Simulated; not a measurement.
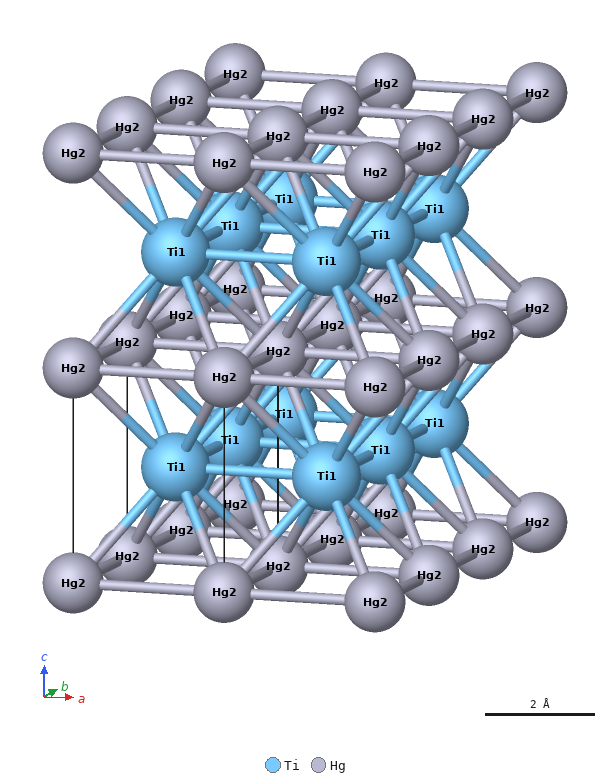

The structure as given in the input (ball-and-stick view of the cell of the calculation, repeated 2 × 3 × 2, seen slightly off an axis; atoms are numbered from 1 in the order of the input). An atom can appear more than once, as a periodic image.

**TiHg: phonon calculation (part 1 of 2)**

- system: TiHg (P4/mmm, 2 atoms in the cell)
- method: DFT, PBEsol, PAW with the program's default frozen-core files, scalar-relativistic; harmonic phonons by finite displacements, no spin polarisation

The structure derives from an entry of the Crystallography Open Database. It belongs to a series of runs on one base structure; here: volume scaled by 0.985, PAW files. Figures and captions count atoms from 1; the log counts them from 0 in places.

**What the program printed**
```
Engine: dft, x86_64-unknown-linux-gnu
Pseudopotentials: kind: paw
Pseudopotential: Ti, paw, valence charge 12, recommended cutoff 420 eV (normal), Ti.paw
Pseudopotential: Hg, paw, valence charge 20, recommended cutoff 420 eV (normal), Hg.paw
Functional definition: PBEsol
  exchange = pbesol_x
  correlation = pbesol_c
Crystal: 8 atoms, lattice volume = 140.730 Å³
Basis set: ecut = 420 eV, 2725 PW (Γ), exchange–correlation on 40×80×108 points (8 copies of the dense FFT grid, shifted against one another)
Bands: 80, of which v1, the nominal top of the filled ones, is band 64 counted from 1 (63 counted from 0)
Symmetry: 32 space group operations
k-points: 96 of 490
Non-local potential: Ti, projectors of the file, l = 0: 3, l = 1: 2, l = 2: 3, l = 3: 1
Non-local potential: Hg, projectors of the file, l = 0: 3, l = 1: 2, l = 2: 2, l = 3: 1
PAW form: soft (Blöchl's): semilocal exchange-correlation on the pseudo side does not see the compensation charge
PAW frozen core: Ti, regenerated for the run's functional, and the local potential with it (the file was generated under x = pbe(κ = 0.804, μ = 0.2195149727645171), c = pbe(β = 0.06672455060314922))
PAW frozen core: Hg, regenerated for the run's functional, and the local potential with it (the file was generated under x = pbe(κ = 0.804, μ = 0.2195149727645171), c = pbe(β = 0.06672455060314922))
PAW one-centre angular grid: Ti, 590 points (default); XC on 64 Gauss nodes
PAW one-centre angular grid: Hg, 590 points (default); XC on 64 Gauss nodes
Initial density: handed on by an earlier stage of this run
Initial wavefunctions: those handed on with the density
Functional: x = pbesol(κ = 0.804, μ = 0.12345679012345678), c = pbesol(β = 0.046)
SCF iter   1: F=—  HF=-64568.908716 eV  |F-HF|=—  |Δ(HF+E_count)|=         —  Δρ=1.25e-7  dr2=1.05e-11  ethr=1.00e-12  ⟨swp⟩=4.2  Hψ=20790  notcnv=0
preconditioner: auto → Kerker (q_TF=auto, 2.686 Å⁻¹)  [metal: Δε(μ)=0.001 eV  Ē_g=7.598 eV  σ=0.100 eV  W_gap=0.00  n_scr=52 (ndim 8)  ℏωp=25.0 eV  f_vac=0.000  D(μ)=9.84/eV (n_scr^D=112)]
SCF iter   2: F=-64568.908716 eV  HF=-64568.908716 eV  |F-HF|=1.46e-11  |Δ(HF+E_count)|=  1.46e-11  Δρ=6.25e-8  dr2=3.31e-12  ethr=1.00e-12  ⟨swp⟩=2.9  Hψ=16279  notcnv=0
SCF 1 converged in 2 iterations: F = -64568.908716 eV  dr2 = 3.31e-12
  greatest PAW one-centre occupation: 1.000 electrons in one spin orbital (limit 2), on the Hg atom at site 7 (counted from 0), in its partial waves of l = 0
Crystal: 2 atoms, lattice volume = 35.183 Å³
Basis set: ecut = 420 eV, 673 PW (Γ), exchange–correlation on 40×40×54 points (8 copies of the dense FFT grid, shifted against one another)
Bands: 20, of which v1, the nominal top of the filled ones, is band 16 counted from 1 (15 counted from 0)
Symmetry: 16 space group operations
k-points: 216 of 1960
Initial density: read from a saved state, or passed on in memory by an earlier SCF of this step, an earlier step, the calling program or the single point that the run made first
Initial wavefunctions: pseudopotential atomic-orbital guess
iter 1 solved again at ethr=3.19e-9 eV; its pass at ethr=3.10e-3 eV (dr2=1.02e-6 eV) is discarded
SCF iter   1: F=—  HF=-16142.227198 eV  |F-HF|=—  |Δ(HF+E_count)|=         —  Δρ=1.27e-6  dr2=2.14e-10  ethr=3.19e-9  ⟨swp⟩=3.1  Hψ=28988  notcnv=0
preconditioner: auto → Kerker (q_TF=auto, 2.686 Å⁻¹)  [metal: Δε(μ)=0.001 eV  Ē_g=7.604 eV  σ=0.100 eV  W_gap=0.00  n_scr=14 (ndim 8)  ℏωp=25.0 eV  f_vac=0.000  D(μ)=2.46/eV (n_scr^D=28)]
SCF iter   2: F=-16142.227179 eV  HF=-16142.227179 eV  |F-HF|=4.00e-11  |Δ(HF+E_count)|=   1.92e-5  Δρ=7.47e-7  dr2=7.74e-11  ethr=1.00e-12  ⟨swp⟩=4.4  Hψ=14793  notcnv=0
SCF 2 converged in 2 iterations: F = -16142.227179 eV  dr2 = 7.74e-11
  greatest PAW one-centre occupation: 1.000 electrons in one spin orbital (limit 2), on the Hg atom at site 1 (counted from 0), in its partial waves of l = 0
phonons: the bands overlap, so this run is a metal and interpolates without the dipole-dipole term. If the crystal is really an insulator or semiconductor, its LO-TO splitting is missing
Symmetry: 4 space group operations
k-points: 96 of 490 (time reversal used)
iter 1 solved again at ethr=8.42e-8 eV; its pass at ethr=3.10e-3 eV (dr2=1.08e-4 eV) is discarded
SCF iter   1: F=—  HF=-64568.908785 eV  |F-HF|=—  |Δ(HF+E_count)|=         —  Δρ=9.82e-5  dr2=1.06e-5  ethr=8.42e-8  ⟨swp⟩=2.2  Hψ=27669  notcnv=0  defer=6
SCF iter   2: F=—  HF=-64568.908706 eV  |F-HF|=—  |Δ(HF+E_count)|=   7.92e-5  Δρ=5.53e-5  dr2=3.38e-6  ethr=8.27e-9  ⟨swp⟩=2.0  Hψ=8624  notcnv=0  defer=6
SCF iter   3: F=—  HF=-64568.908705 eV  |F-HF|=—  |Δ(HF+E_count)|=   1.12e-6  Δρ=6.33e-6  dr2=3.03e-8  ethr=2.64e-9  ⟨swp⟩=2.0  Hψ=11545  notcnv=0  defer=6
SCF iter   4: F=—  HF=-64568.908705 eV  |F-HF|=—  |Δ(HF+E_count)|=   3.06e-9  Δρ=1.63e-6  dr2=2.52e-9  ethr=2.37e-11  ⟨swp⟩=2.0  Hψ=12212  notcnv=0  defer=6
SCF iter   5: F=—  HF=-64568.908705 eV  |F-HF|=—  |Δ(HF+E_count)|=  4.87e-10  Δρ=4.21e-7  dr2=2.31e-10  ethr=1.97e-12  ⟨swp⟩=2.3  Hψ=11590  notcnv=0  defer=6
SCF iter   6: F=—  HF=-64568.908705 eV  |F-HF|=—  |Δ(HF+E_count)|=  7.28e-12  Δρ=8.77e-8  dr2=1.47e-11  ethr=1.00e-12  ⟨swp⟩=1.0  Hψ=7671  notcnv=0  defer=6
SCF iter   7: F=-64568.908705 eV  HF=-64568.908705 eV  |F-HF|=7.28e-12  |Δ(HF+E_count)|=  7.28e-12  Δρ=2.31e-8  dr2=7.59e-13  ethr=1.00e-12  ⟨swp⟩=4.8  Hψ=26356  notcnv=0
SCF 3 converged in 7 iterations: F = -64568.908705 eV  dr2 = 7.59e-13
Symmetry: 2 space group operations
k-points: 144 of 490 (time reversal used)
iter 1 solved again at ethr=1.46e-7 eV; its pass at ethr=3.10e-3 eV (dr2=1.87e-4 eV) is discarded
SCF iter   1: F=—  HF=-64568.908784 eV  |F-HF|=—  |Δ(HF+E_count)|=         —  Δρ=1.11e-4  dr2=3.16e-5  ethr=1.46e-7  ⟨swp⟩=2.2  Hψ=38405  notcnv=0  defer=9
SCF iter   2: F=—  HF=-64568.908697 eV  |F-HF|=—  |Δ(HF+E_count)|=   8.70e-5  Δρ=6.24e-5  dr2=9.36e-6  ethr=2.47e-8  ⟨swp⟩=1.0  Hψ=11508  notcnv=0  defer=9
SCF iter   3: F=—  HF=-64568.908693 eV  |F-HF|=—  |Δ(HF+E_count)|=   3.15e-6  Δρ=8.90e-6  dr2=1.02e-7  ethr=7.31e-9  ⟨swp⟩=2.0  Hψ=15459  notcnv=0  defer=9
SCF iter   4: F=—  HF=-64568.908693 eV  |F-HF|=—  |Δ(HF+E_count)|=   1.29e-8  Δρ=2.41e-6  dr2=1.12e-8  ethr=7.97e-11  ⟨swp⟩=2.4  Hψ=19217  notcnv=0  defer=9
SCF iter   5: F=—  HF=-64568.908693 eV  |F-HF|=—  |Δ(HF+E_count)|=   2.65e-9  Δρ=6.75e-7  dr2=1.14e-9  ethr=8.75e-12  ⟨swp⟩=2.0  Hψ=15645  notcnv=0  defer=9
SCF iter   6: F=—  HF=-64568.908693 eV  |F-HF|=—  |Δ(HF+E_count)|=  2.47e-10  Δρ=2.07e-7  dr2=6.13e-11  ethr=1.00e-12  ⟨swp⟩=2.0  Hψ=16167  notcnv=0  defer=9
SCF iter   7: F=-64568.908693 eV  HF=-64568.908693 eV  |F-HF|=7.28e-12  |Δ(HF+E_count)|=  1.46e-11  Δρ=5.43e-8  dr2=5.36e-12  ethr=1.00e-12  ⟨swp⟩=5.0  Hψ=43385  notcnv=0
SCF 4 converged in 7 iterations: F = -64568.908693 eV  dr2 = 5.36e-12
iter 1 solved again at ethr=5.02e-9 eV; its pass at ethr=3.10e-3 eV (dr2=6.42e-6 eV) is discarded
SCF iter   1: F=—  HF=-64568.908780 eV  |F-HF|=—  |Δ(HF+E_count)|=         —  Δρ=9.21e-5  dr2=3.35e-6  ethr=5.02e-9  ⟨swp⟩=3.0  Hψ=28053  notcnv=0  defer=7
SCF iter   2: F=—  HF=-64568.908703 eV  |F-HF|=—  |Δ(HF+E_count)|=   7.67e-5  Δρ=5.07e-5  dr2=1.15e-6  ethr=2.62e-9  ⟨swp⟩=1.0  Hψ=7671  notcnv=0  defer=7
SCF iter   3: F=—  HF=-64568.908703 eV  |F-HF|=—  |Δ(HF+E_count)|=   2.03e-8  Δρ=4.45e-6  dr2=2.64e-8  ethr=8.96e-10  ⟨swp⟩=2.5  Hψ=11485  notcnv=0  defer=7
SCF iter   4: F=—  HF=-64568.908703 eV  |F-HF|=—  |Δ(HF+E_count)|=   4.66e-9  Δρ=1.72e-6  dr2=2.93e-9  ethr=2.06e-11  ⟨swp⟩=2.3  Hψ=9644  notcnv=0  defer=7
SCF iter   5: F=—  HF=-64568.908703 eV  |F-HF|=—  |Δ(HF+E_count)|=  4.58e-10  Δρ=2.57e-7  dr2=6.73e-11  ethr=2.29e-12  ⟨swp⟩=2.1  Hψ=8893  notcnv=0  defer=7
SCF iter   6: F=-64568.908703 eV  HF=-64568.908703 eV  |F-HF|=7.28e-12  |Δ(HF+E_count)|=  7.28e-12  Δρ=7.32e-8  dr2=4.74e-12  ethr=1.00e-12  ⟨swp⟩=5.0  Hψ=29012  notcnv=0
SCF 5 converged in 6 iterations: F = -64568.908703 eV  dr2 = 4.74e-12
iter 1 solved again at ethr=3.09e-8 eV; its pass at ethr=3.10e-3 eV (dr2=3.95e-5 eV) is discarded
SCF iter   1: F=—  HF=-64568.908785 eV  |F-HF|=—  |Δ(HF+E_count)|=         —  Δρ=1.17e-4  dr2=5.22e-5  ethr=3.09e-8  ⟨swp⟩=2.0  Hψ=40515  notcnv=0  defer=10
SCF iter   2: F=—  HF=-64568.908698 eV  |F-HF|=—  |Δ(HF+E_count)|=   8.76e-5  Δρ=7.04e-5  dr2=2.56e-5  ethr=3.09e-8  ⟨swp⟩=1.0  Hψ=11509  notcnv=0  defer=10
SCF iter   3: F=—  HF=-64568.908691 eV  |F-HF|=—  |Δ(HF+E_count)|=   6.38e-6  Δρ=1.44e-5  dr2=1.12e-6  ethr=2.00e-8  ⟨swp⟩=2.0  Hψ=13981  notcnv=0  defer=10
SCF iter   4: F=—  HF=-64568.908695 eV  |F-HF|=—  |Δ(HF+E_count)|=   3.07e-6  Δρ=5.06e-6  dr2=7.65e-8  ethr=8.73e-10  ⟨swp⟩=2.0  Hψ=13088  notcnv=0  defer=10
SCF iter   5: F=—  HF=-64568.908694 eV  |F-HF|=—  |Δ(HF+E_count)|=   1.21e-8  Δρ=1.35e-6  dr2=7.52e-9  ethr=5.98e-11  ⟨swp⟩=2.0  Hψ=12954  notcnv=0  defer=10
SCF iter   6: F=—  HF=-64568.908694 eV  |F-HF|=—  |Δ(HF+E_count)|=   1.57e-9  Δρ=3.85e-7  dr2=5.86e-10  ethr=5.88e-12  ⟨swp⟩=2.1  Hψ=14216  notcnv=0  defer=10
SCF iter   7: F=—  HF=-64568.908694 eV  |F-HF|=—  |Δ(HF+E_count)|=  1.16e-10  Δρ=1.09e-7  dr2=2.99e-11  ethr=1.00e-12  ⟨swp⟩=1.8  Hψ=11991  notcnv=0  defer=10
SCF iter   8: F=-64568.908694 eV  HF=-64568.908694 eV  |F-HF|=1.46e-11  |Δ(HF+E_count)|=    0.00e0  Δρ=3.51e-8  dr2=3.29e-12  ethr=1.00e-12  ⟨swp⟩=5.0  Hψ=42089  notcnv=0
SCF 6 converged in 8 iterations: F = -64568.908694 eV  dr2 = 3.29e-12
Basis set: ecut = 420 eV, 2723 PW (Γ), FFT grids on a1, a1+a2, a3, exchange–correlation on 60×60×108 points (8 copies of the dense FFT grid, shifted against one another)
Symmetry: 64 space group operations
k-points: 60 of 490
SCF iter   1: F=—  HF=-64568.908716 eV  |F-HF|=—  |Δ(HF+E_count)|=         —  Δρ=1.25e-7  dr2=1.05e-11  ethr=1.00e-12  ⟨swp⟩=4.3  Hψ=12948  notcnv=0
preconditioner: auto → Kerker (q_TF=auto, 2.686 Å⁻¹)  [metal: Δε(μ)=0.001 eV  Ē_g=7.600 eV  σ=0.100 eV  W_gap=0.00  n_scr=46 (ndim 8)  ℏωp=25.0 eV  f_vac=0.000  D(μ)=9.84/eV (n_scr^D=116)]
SCF iter   2: F=-64568.908716 eV  HF=-64568.908716 eV  |F-HF|=1.46e-11  |Δ(HF+E_count)|=  7.28e-12  Δρ=6.27e-8  dr2=3.34e-12  ethr=1.00e-12  ⟨swp⟩=2.9  Hψ=9892  notcnv=0
SCF 7 converged in 2 iterations: F = -64568.908716 eV  dr2 = 3.34e-12
iter 1 solved again at ethr=1.24e-7 eV; its pass at ethr=3.10e-3 eV (dr2=1.59e-4 eV) is discarded
SCF iter   1: F=—  HF=-64568.908917 eV  |F-HF|=—  |Δ(HF+E_count)|=         —  Δρ=1.07e-4  dr2=2.42e-5  ethr=1.24e-7  ⟨swp⟩=2.5  Hψ=40088  notcnv=0  defer=1
SCF iter   2: F=—  HF=-64568.908697 eV  |F-HF|=—  |Δ(HF+E_count)|=   2.19e-4  Δρ=5.99e-5  dr2=7.20e-6  ethr=1.89e-8  ⟨swp⟩=1.0  Hψ=11519  notcnv=0  defer=1
SCF iter   3: F=—  HF=-64568.908694 eV  |F-HF|=—  |Δ(HF+E_count)|=   2.84e-6  Δρ=7.65e-6  dr2=6.29e-8  ethr=5.63e-9  ⟨swp⟩=2.0  Hψ=15489  notcnv=0  defer=1
SCF iter   4: F=—  HF=-64568.908694 eV  |F-HF|=—  |Δ(HF+E_count)|=   7.95e-9  Δρ=1.83e-6  dr2=5.98e-9  ethr=4.92e-11  ⟨swp⟩=2.2  Hψ=19912  notcnv=0  defer=1
SCF iter   5: F=—  HF=-64568.908694 eV  |F-HF|=—  |Δ(HF+E_count)|=   1.37e-9  Δρ=5.09e-7  dr2=5.33e-10  ethr=4.68e-12  ⟨swp⟩=2.0  Hψ=15920  notcnv=0  defer=1
SCF iter   6: F=—  HF=-64568.908694 eV  |F-HF|=—  |Δ(HF+E_count)|=  1.24e-10  Δρ=1.50e-7  dr2=3.29e-11  ethr=1.00e-12  ⟨swp⟩=2.2  Hψ=14427  notcnv=0  defer=1
SCF iter   7: F=-64568.908694 eV  HF=-64568.908694 eV  |F-HF|=1.46e-11  |Δ(HF+E_count)|=    0.00e0  Δρ=3.34e-8  dr2=1.62e-12  ethr=1.00e-12  ⟨swp⟩=5.0  Hψ=41702  notcnv=0
SCF 8 converged in 7 iterations: F = -64568.908694 eV  dr2 = 1.62e-12
iter 1 solved again at ethr=2.17e-8 eV; its pass at ethr=3.10e-3 eV (dr2=2.77e-5 eV) is discarded
```

Time and hardware: the PBEsol phonon run behind this took 3.7 min of wall time on one thread of AMD EPYC 9R45 (Zen 5), with a peak memory of 1.7 GiB. The command was `dft run input.yaml --threads 1 --pin off --max-ram 3072MiB --backend cpu --events-out ev --progress --plain --runs-dir out`. The host was shared, and the program was a development build.
